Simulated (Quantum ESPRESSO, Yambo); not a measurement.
# Excitons of BaO2 (I4/mmm): kernels and approximations, part 2 of 4

How far does the k mesh set the exciton binding of BaO2 (I4/mmm)?

Quantum ESPRESSO 7.5 and Yambo 5.3.0; LDA and many-body steps on it, plane waves. Known limits of the many-body steps: not at the basis limit; no spin-orbit coupling; bindings not settled in the k mesh.

So far. Step 4 (Screening and self-energy, 4×4×4 mesh, 122 bands …): The gap on the mesh goes from 1.91 eV to 3.78 eV, a correction of +1.88 eV. Step 5 (Excitons): The lowest state lies at 3.049 eV, 0.735 eV under the direct gap.

## Step 6: Levels from G0W0

This step: Bethe-Salpeter equation on LDA with G0W0 levels, plane waves, norm-conserving pseudopotentials.

Contents of bse4.in:

```
optics
bss
bse
em1s
dipoles
rim_cut
RandQpts= 1000000
RandGvec= 1 RL
Chimod= "HARTREE"
BSKmod= "SEX"
BSEmod= "resonant"
BSSmod= "d"
BSENGexx= 30 Ry
BSENGBlk= 6 Ry
% BSEQptR
 1 | 1 |
%
% BSEBands
 10 | 14 |
%
% BEnRange
 0 | 7 | eV
%
% BDmRange
 0.1 | 0.1 | eV
%
BEnSteps= 141
% BLongDir
 1 | 0 | 0 |
%
% BndsRnXs
 1 | 62 |
%
NGsBlkXs= 6 Ry
% LongDrXs
 1 | 1 | 1 |
%
KfnQPdb= "E < ./gw1/ndb.QP"
WRbsWF
```

Launch:

```console
$ OMP_NUM_THREADS=1 mpirun -n 4 yambo -F bse4.in -J bse4,bse3_W -C bse4 > bse4.log
```

What it wrote:

```text
 Yambo, version 5.3.0

 [02] CORE Variables Setup
 =========================

  [... cell, symmetries and grids as in the set-up ...]

  [02.05] Energies & Occupations
  ==============================

  [X] === General ===
  [X] Electronic Temperature                        :  0.000000  0.000000 [eV K]
  [X] Bosonic    Temperature                        :  0.000000  0.000000 [eV K]
  [X] Finite Temperature mode                       : no
  [X] El. density                                   :  0.44914E+24 [cm-3]
  [X] Fermi Level                                   :  8.601284 [eV]

  [X] === Gaps and Widths ===
  [X] Conduction Band Min                           :  1.905294 [eV]
  [X] Valence Band Max                              :  0.000000 [eV]
  [X] Filled Bands                                  :  11
  [X] Empty Bands                                   :   12  122
  [X] Direct Gap                                    :  1.905294 [eV]
  [X] Direct Gap localized at k                     :  13
  [X] Indirect Gap                                  :  1.905294 [eV]
  [X] Indirect Gap between kpts                     :  13  13
  [X] Last valence band width                       :  1.250957 [eV]
  [X] 1st conduction band width                     :  3.167096 [eV]

 [03] Transferred momenta grid and indexing
 ==========================================

 IBZ Q-points                                      :  13
 BZ  Q-points                                      :   64

 K/Q-points units:
 rlu = crystal or reduced units; cc = cartesian coordinates; iku = interal k-units

 Q [ 1]         [rlu]:  0.000000  0.000000  0.000000
 Q [ 2]         [rlu]: -0.79743E-17  0.14230E-16  0.25000
 Q [ 3]         [rlu]:  0.15949E-16 -0.28460E-16 -0.50000
[...]
[K+QP] Fermi Level                                : -0.852254 [eV]

  [K+QP] === Gaps and Widths ===
  [K+QP] Conduction Band Min                        :  3.783276 [eV]
  [K+QP] Valence Band Max                           : -0.724740E-5 [eV]
  [K+QP] Filled Bands                               :  11
  [K+QP] Empty Bands                                :   12  122
  [K+QP] Direct Gap                                 :  3.783284 [eV]
  [K+QP] Direct Gap localized at k                  :  13
  [K+QP] Indirect Gap                               :  3.783284 [eV]
  [K+QP] Indirect Gap between kpts                  :  13  13
  [K+QP] Last valence band width                    :  1.391193 [eV]
  [K+QP] 1st conduction band width                  :  4.225280 [eV]

  [coarse-grid] Minimum Bare Gap        [ev]:  1.905294
  [coarse-grid] Minimum Gap Correction  [ev]:  1.877990

  Eqp @ K [ 1]
  -26.50288 -20.94450 -14.12752 -11.13537 -11.13537 -11.11773  -6.71665  -3.87066
   -3.87066  -1.35789  -1.35785   5.09221   6.33698   8.20358   9.99194  10.15351
   10.74480  10.74480  11.80349  18.92167  21.94121  21.94121  23.77992  23.77992
  Eqp @ K [ 2]
[...]
Eqp @ K [ 3]
[...]
Eqp @ K [ 8]
[...]
Eqp @ K [ 9]
[...]
-3.67400      0.00000    -0.724740E-5   3.78328      7.15958      7.81358      10.0241      10.6670
   10.75167  10.75167  12.90236  15.17052  15.17052  17.70371  17.97411  18.47209

 [06] Dipoles
 ============

  [06.01] Setup: observables and procedures
  =========================================

  [WARNING] [r,Vnl^pseudo] included in position and velocity dipoles.

  [WARNING] In case H contains other non local terms, these are neglected

 [07] Static Dielectric Matrix
 =============================

    [08.01.05.02] Main kernel loop
    ==============================

    [08.01.05.03] Wave-Function Phases
    ==================================

    [BSE] WF phases found       :  66.53846 [o/o]

   [08.01.06] BSE solver(s) @q1
   ============================

   [08.01.07] Diago Solver @q1
   ===========================

 [11] Game Over & Game summary
```

Hardware: 4 MPI ranks of Intel Xeon Platinum 8259CL at 2.50GHz (Skylake/Cascade Lake), shared host.

Numbers from this step:

| Property | Result |
| --- | --- |
| transitions in the window | 384 |
| direct gap of the transition levels | 3.783 eV |
| lowest state | 3.056 eV |
| first strong exciton (over a fiftieth of the strongest listed) | 4.272 eV |
| binding of the lowest state below the direct gap | 0.7276 eV |
| Coulomb term of one mesh cell | 0.7786 eV |

The binding is 0.93 times the screened Coulomb term of one mesh cell (0.78 eV), so it is not shown settled.

The lowest state lies at 3.056 eV, 0.728 eV under the direct gap.

The ε₂ has structure finer than the step of the table below, so its rows give means over 0.5 eV, whole bins alone (the curve runs from 0 to 7 eV). Peaks (eV: height): BSE 6.60: 6.91; no electron-hole interaction 5.90: 0.886, 6.50: 0.612.

Field along x; broadening 0.1 eV; transition window only. Limits: finite bands, cutoff and mesh; no spin-orbit coupling; exciton not shown settled in the k mesh. Table of ε₂ by photon energy; means over each step:

| photon energy (eV) | BSE | no electron-hole interaction |
| --- | --- | --- |
| 0.5 | 0.00565 | 0.00380 |
| 1.0 | 0.00674 | 0.00438 |
| 1.5 | 0.00821 | 0.00511 |
| 2.0 | 0.0102 | 0.00606 |
| 2.5 | 0.0133 | 0.00732 |
| 3.0 | 0.0181 | 0.00907 |
| 3.5 | 0.0279 | 0.0116 |
| 4.0 | 0.0763 | 0.0159 |
| 4.5 | 0.377 | 0.0269 |
| 5.0 | 0.309 | 0.0741 |
| 5.5 | 0.421 | 0.192 |
| 6.0 | 1.03 | 0.545 |
| 6.5 | 4.42 | 0.480 |

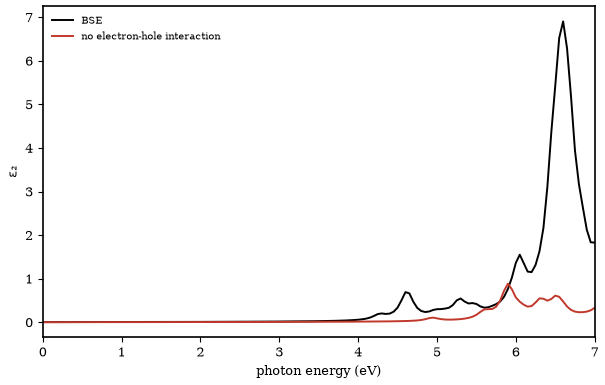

ε₂ against photon energy.

## Step 7: Triplet (no exchange term)

This step: Bethe-Salpeter equation on LDA with a scissors shift, plane waves, norm-conserving pseudopotentials.

bse5.in, as its differences from bse4.in of step 6:

```diff
@@ -12,3 +12,3 @@
 BSSmod= "d"
-BSENGexx= 30 Ry
+BSENGexx= 1 RL
 BSENGBlk= 6 Ry
@@ -37,3 +37,5 @@
 %
-KfnQPdb= "E < ./gw1/ndb.QP"
+% KfnQP_E
+ 1.878 | 1.0 | 1.0 |
+%
 WRbsWF
```

Launch:

```console
$ OMP_NUM_THREADS=1 mpirun -n 4 yambo -F bse5.in -J bse5,bse3_W -C bse5 > bse5.log
```

What it wrote:

```text
 Yambo, version 5.3.0

 [02] CORE Variables Setup
 =========================

  [... cell, symmetries and grids as in the set-up ...]

  [02.05] Energies & Occupations
  ==============================

  [X] === General ===
  [X] Electronic Temperature                        :  0.000000  0.000000 [eV K]
  [X] Bosonic    Temperature                        :  0.000000  0.000000 [eV K]
  [X] Finite Temperature mode                       : no
  [X] El. density                                   :  0.44914E+24 [cm-3]
  [X] Fermi Level                                   :  8.601284 [eV]

  [X] === Gaps and Widths ===
  [X] Conduction Band Min                           :  1.905294 [eV]
  [X] Valence Band Max                              :  0.000000 [eV]
  [X] Filled Bands                                  :  11
  [X] Empty Bands                                   :   12  122
  [X] Direct Gap                                    :  1.905294 [eV]
  [X] Direct Gap localized at k                     :  13
  [X] Indirect Gap                                  :  1.905294 [eV]
  [X] Indirect Gap between kpts                     :  13  13
  [X] Last valence band width                       :  1.250957 [eV]
  [X] 1st conduction band width                     :  3.167096 [eV]

 [03] Transferred momenta grid and indexing
 ==========================================

 IBZ Q-points                                      :  13
 BZ  Q-points                                      :   64

 K/Q-points units:
 rlu = crystal or reduced units; cc = cartesian coordinates; iku = interal k-units

 Q [ 1]         [rlu]:  0.000000  0.000000  0.000000
 Q [ 2]         [rlu]: -0.79743E-17  0.14230E-16  0.25000
 Q [ 3]         [rlu]:  0.15949E-16 -0.28460E-16 -0.50000
[...]
[K+QP] Fermi Level                                :  0.000000 [eV]

  [K+QP] === Gaps and Widths ===
  [K+QP] Conduction Band Min                        :  3.783294 [eV]
  [K+QP] Valence Band Max                           :  0.000000 [eV]
  [K+QP] Filled Bands                               :  11
  [K+QP] Empty Bands                                :   12  122
  [K+QP] Direct Gap                                 :  3.783294 [eV]
  [K+QP] Direct Gap localized at k                  :  13
  [K+QP] Indirect Gap                               :  3.783294 [eV]
  [K+QP] Indirect Gap between kpts                  :  13  13
  [K+QP] Last valence band width                    :  1.250957 [eV]
  [K+QP] 1st conduction band width                  :  3.167096 [eV]

  [coarse-grid] Minimum Bare Gap        [ev]:  1.905294
  [coarse-grid] Minimum Gap Correction  [ev]:  1.878000

  Eqp @ K [ 1]
  -26.34048 -20.78210 -13.96511 -10.97297 -10.97297 -10.95533  -6.55424  -3.70825
  -3.708253 -1.195483 -1.195483  4.972648  6.240272  7.103274  8.891631  9.053202
    9.64449   9.64449  10.70319  17.82136  20.84090  20.84090  22.67961  22.67962
  Eqp @ K [ 2]
[...]
Eqp @ K [ 3]
[...]
Eqp @ K [ 8]
[...]
Eqp @ K [ 9]
[...]
-3.67400    -0.242644E-8   0.00000      3.78329      6.29166      7.58696      9.79746      10.4403
   10.52504  10.52504  12.67574  14.94390  14.94390  17.47709  17.74749  18.24547

 [06] Dipoles
 ============

  [06.01] Setup: observables and procedures
  =========================================

  [WARNING] [r,Vnl^pseudo] included in position and velocity dipoles.

  [WARNING] In case H contains other non local terms, these are neglected

 [07] Static Dielectric Matrix
 =============================

    [08.01.05.02] Main kernel loop
    ==============================

    [08.01.05.03] Wave-Function Phases
    ==================================

    [BSE] WF phases found       :  66.53846 [o/o]

   [08.01.06] BSE solver(s) @q1
   ============================

   [08.01.07] Diago Solver @q1
   ===========================

 [11] Game Over & Game summary
```

Hardware: 4 MPI ranks.

The lowest triplet lies at 2.860 eV; without spin-orbit coupling triplets are dark, so no spectrum is read.

## Step 8: Beyond Tamm-Dancoff

bse6.in, as its differences from bse5.in of step 7:

```diff
@@ -10,5 +10,5 @@
 BSKmod= "SEX"
-BSEmod= "resonant"
+BSEmod= "coupling"
 BSSmod= "d"
-BSENGexx= 1 RL
+BSENGexx= 30 Ry
 BSENGBlk= 6 Ry
```

Launch:

```console
$ OMP_NUM_THREADS=1 mpirun -n 4 yambo -F bse6.in -J bse6,bse3_W -C bse6 > bse6.log
```

What it wrote:

```text
 Yambo, version 5.3.0

 [02] CORE Variables Setup
 =========================

  [... cell, symmetries and grids as in the set-up ...]

  [02.05] Energies & Occupations
  ==============================

  [X] === General ===
  [X] Electronic Temperature                        :  0.000000  0.000000 [eV K]
  [X] Bosonic    Temperature                        :  0.000000  0.000000 [eV K]
  [X] Finite Temperature mode                       : no
  [X] El. density                                   :  0.44914E+24 [cm-3]
[...]
=========================================

  [WARNING] [r,Vnl^pseudo] included in position and velocity dipoles.

  [WARNING] In case H contains other non local terms, these are neglected

 [07] Static Dielectric Matrix
 =============================

    [08.01.05.02] Main kernel loop
    ==============================

    [08.01.05.03] Wave-Function Phases
    ==================================

    [BSE] WF phases found       :  66.53846 [o/o]

   [08.01.06] BSE solver(s) @q1
   ============================

   [08.01.07] Diago Solver @q1
   ===========================

   [WARNING] Parallel non-herm diag not yet implemented. Switching to LK

 [11] Game Over & Game summary
```

Numbers from this step:

```
transitions in the window                                      : 384
direct gap of the transition levels                            : 3.783 eV
lowest state                                                   : 3.049 eV
first strong exciton (over a fiftieth of the strongest listed) : 3.748 eV
binding of the lowest state below the direct gap               : 0.7342 eV
Coulomb term of one mesh cell                                  : 0.7786 eV
```

The binding is 0.94 times the screened Coulomb term of one mesh cell (0.78 eV), so it is not shown settled.

The lowest state lies at 3.049 eV, 0.734 eV under the direct gap.

The ε₂ has structure finer than the step of the table below, so its rows give means over 0.5 eV, whole bins alone (the curve runs from 0 to 7 eV). Peaks (eV: height): BSE 6.20: 7.52, 6.80: 3.04; no electron-hole interaction 5.35: 0.966.

Field along x; broadening 0.1 eV; transition window only. Limits: finite bands, cutoff and mesh; no spin-orbit coupling; exciton not shown settled in the k mesh. The ε₂ by photon energy; means over each step:

| photon energy (eV) | BSE | no electron-hole interaction |
| --- | --- | --- |
| 0.5 | 0.00187 | 0.00103 |
| 1.0 | 0.00394 | 0.00213 |
| 1.5 | 0.00645 | 0.00338 |
| 2.0 | 0.00987 | 0.00488 |
| 2.5 | 0.0153 | 0.00680 |
| 3.0 | 0.0277 | 0.00949 |
| 3.5 | 0.162 | 0.0136 |
| 4.0 | 0.228 | 0.0214 |
| 4.5 | 0.299 | 0.0488 |
| 5.0 | 0.599 | 0.203 |
| 5.5 | 0.611 | 0.732 |
| 6.0 | 3.78 | 0.353 |
| 6.5 | 2.82 | 0.294 |

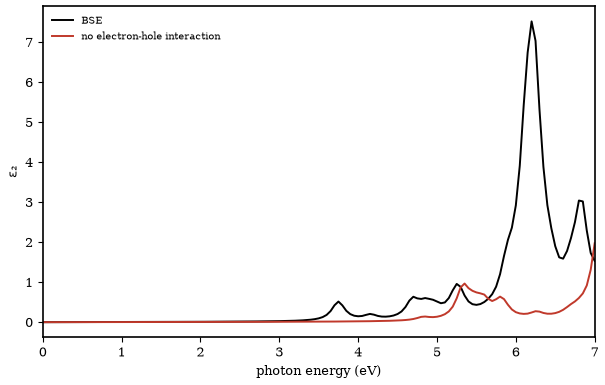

ε₂, plotted against photon energy.

## Step 9: Finite momentum (q 2)

bse7.in, as its differences from bse6.in of step 8:

```diff
@@ -10,3 +10,3 @@
 BSKmod= "SEX"
-BSEmod= "coupling"
+BSEmod= "resonant"
 BSSmod= "d"
@@ -15,3 +15,3 @@
 % BSEQptR
- 1 | 1 |
+ 2 | 2 |
 %
```

Launch:

```console
$ OMP_NUM_THREADS=1 mpirun -n 4 yambo -F bse7.in -J bse7,bse3_W -C bse7 > bse7.log
```

What it wrote:

```text
 Yambo, version 5.3.0

 [02] CORE Variables Setup
 =========================

  [... cell, symmetries and grids as in the set-up ...]

  [02.05] Energies & Occupations
  ==============================

  [X] === General ===
  [X] Electronic Temperature                        :  0.000000  0.000000 [eV K]
  [X] Bosonic    Temperature                        :  0.000000  0.000000 [eV K]
  [X] Finite Temperature mode                       : no
  [X] El. density                                   :  0.44914E+24 [cm-3]
[...]
[06] Dipoles
 ============

  [06.01] Setup: observables and procedures
  =========================================

  [WARNING] [r,Vnl^pseudo] included in position and velocity dipoles.

  [WARNING] In case H contains other non local terms, these are neglected

 [07] Static Dielectric Matrix
 =============================

    [08.01.05.02] Main kernel loop
    ==============================

    [08.01.05.03] Wave-Function Phases
    ==================================

    [BSE] WF phases found       :  66.53846 [o/o]

   [08.01.06] BSE solver(s) @q2
   ============================

   [08.01.07] Diago Solver @q2
   ===========================

 [11] Game Over & Game summary
```

This step gave:

| Quantity | Value |
| --- | --- |
| transitions in the window | 384 |
| lowest state | 3.178 eV |
| first strong exciton (over a fiftieth of the strongest listed) | 3.940 eV |

The lowest state lies at 3.178 eV.

The ε₂ has structure finer than the step of the table below, so its rows give means over 0.5 eV, whole bins alone (the curve runs from 0 to 7 eV). Peaks (eV: height): BSE 6.35: 3.78; no electron-hole interaction 5.90: 0.262, 6.75: 0.456.

Longitudinal response along q; broadening 0.1 eV; transition window only; momentum transfer q number 2. Limits: finite bands, cutoff and mesh; no spin-orbit coupling; exciton not shown settled in the k mesh. Table of ε₂ by photon energy; means over each step:

| photon energy (eV) | BSE | no electron-hole interaction |
| --- | --- | --- |
| 0.5 | 0.00324 | 0.00230 |
| 1.0 | 0.00386 | 0.00265 |
| 1.5 | 0.00469 | 0.00310 |
| 2.0 | 0.00585 | 0.00367 |
| 2.5 | 0.00756 | 0.00444 |
| 3.0 | 0.0105 | 0.00548 |
| 3.5 | 0.0189 | 0.00701 |
| 4.0 | 0.0593 | 0.00942 |
| 4.5 | 0.0949 | 0.0140 |
| 5.0 | 0.201 | 0.0338 |
| 5.5 | 0.243 | 0.140 |
| 6.0 | 0.997 | 0.216 |
| 6.5 | 2.26 | 0.269 |

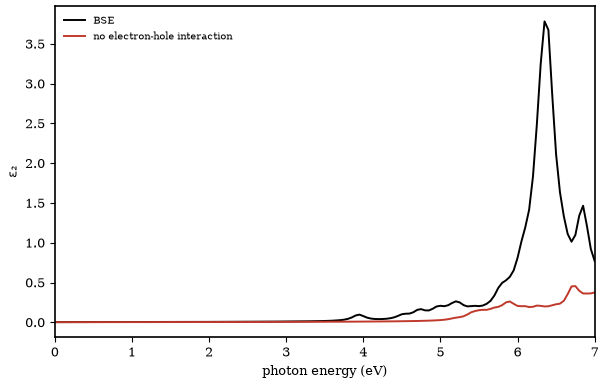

ε₂ against photon energy.

## Step 10: Finite momentum (q 3)

bse8.in, as its differences from bse7.in of step 9:

```diff
@@ -15,3 +15,3 @@
 % BSEQptR
- 2 | 2 |
+ 3 | 3 |
 %
```

Launch:

```console
$ OMP_NUM_THREADS=1 mpirun -n 4 yambo -F bse8.in -J bse8,bse3_W -C bse8 > bse8.log
```

What it wrote:

```text
 Yambo, version 5.3.0

 [02] CORE Variables Setup
 =========================

  [... cell, symmetries and grids as in the set-up ...]

  [02.05] Energies & Occupations
  ==============================

  [X] === General ===
  [X] Electronic Temperature                        :  0.000000  0.000000 [eV K]
  [X] Bosonic    Temperature                        :  0.000000  0.000000 [eV K]
  [X] Finite Temperature mode                       : no
  [X] El. density                                   :  0.44914E+24 [cm-3]
[...]
[06] Dipoles
 ============

  [06.01] Setup: observables and procedures
  =========================================

  [WARNING] [r,Vnl^pseudo] included in position and velocity dipoles.

  [WARNING] In case H contains other non local terms, these are neglected

 [07] Static Dielectric Matrix
 =============================

    [08.01.05.02] Main kernel loop
    ==============================

    [08.01.05.03] Wave-Function Phases
    ==================================

    [BSE] WF phases found       :  66.53846 [o/o]

   [08.01.06] BSE solver(s) @q3
   ============================

   [08.01.07] Diago Solver @q3
   ===========================

 [11] Game Over & Game summary
```

This step gave:

```yaml
transitions_in_the_window: 384
lowest_state: 3.313 eV
first_strong_exciton_over_a_fiftieth_of_the_strongest_listed: 3.952 eV
```

The lowest state lies at 3.313 eV.

The ε₂ has structure finer than the step of the table below, so its rows give means over 0.25 eV, whole bins alone (the curve runs from 0 to 7 eV). Peaks (eV: height): BSE 6.400: 0.443, 6.900: 0.394; no electron-hole interaction 5.600: 0.0674, 6.150: 0.0940.

Longitudinal response along q; broadening 0.1 eV; transition window only; momentum transfer q number 3. Limits: finite bands, cutoff and mesh; no spin-orbit coupling; exciton not shown settled in the k mesh. ε₂ against photon energy; means over each step:

| photon energy (eV) | BSE | no electron-hole interaction |
| --- | --- | --- |
| 0.25 | 8.1e-4 | 7.0e-4 |
| 0.50 | 8.7e-4 | 7.5e-4 |
| 0.75 | 9.4e-4 | 8.0e-4 |
| 1.00 | 0.00101 | 8.6e-4 |
| 1.25 | 0.00110 | 9.3e-4 |
| 1.50 | 0.00120 | 1.0e-3 |
| 1.75 | 0.00132 | 0.00108 |
| 2.00 | 0.00146 | 0.00118 |
| 2.25 | 0.00162 | 0.00129 |
| 2.50 | 0.00182 | 0.00141 |
| 2.75 | 0.00206 | 0.00156 |
| 3.00 | 0.00236 | 0.00173 |
| 3.25 | 0.00275 | 0.00193 |
| 3.50 | 0.00330 | 0.00218 |
| 3.75 | 0.00442 | 0.00248 |
| 4.00 | 0.00633 | 0.00286 |
| 4.25 | 0.00734 | 0.00336 |
| 4.50 | 0.0138 | 0.00406 |
| 4.75 | 0.0488 | 0.00514 |
| 5.00 | 0.0603 | 0.00721 |
| 5.25 | 0.0433 | 0.0142 |
| 5.50 | 0.0647 | 0.0476 |
| 5.75 | 0.0660 | 0.0395 |
| 6.00 | 0.108 | 0.0585 |
| 6.25 | 0.314 | 0.0706 |
| 6.50 | 0.295 | 0.0401 |
| 6.75 | 0.248 | 0.0680 |

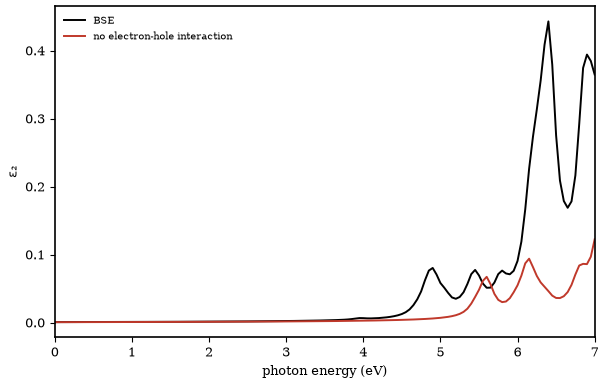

ε₂ against photon energy.

[end of part 2 of 4]

[Paths, hosts, dates, memory and timing lines, banners, echoed tables and standing remarks are left out of the program output.]

[Logs are printed without paths, hosts, clocks, repeated set-up lines and the standing remarks that a program may print on its own settings, such as how far it seeks lower states.]

[Runs of the session that timed out or met a known fault of the program may be left out.]

[Hosts, paths, dates, database ids (printed as entryN), source tags and the programs' standing remarks are cut or masked in the printed files.]
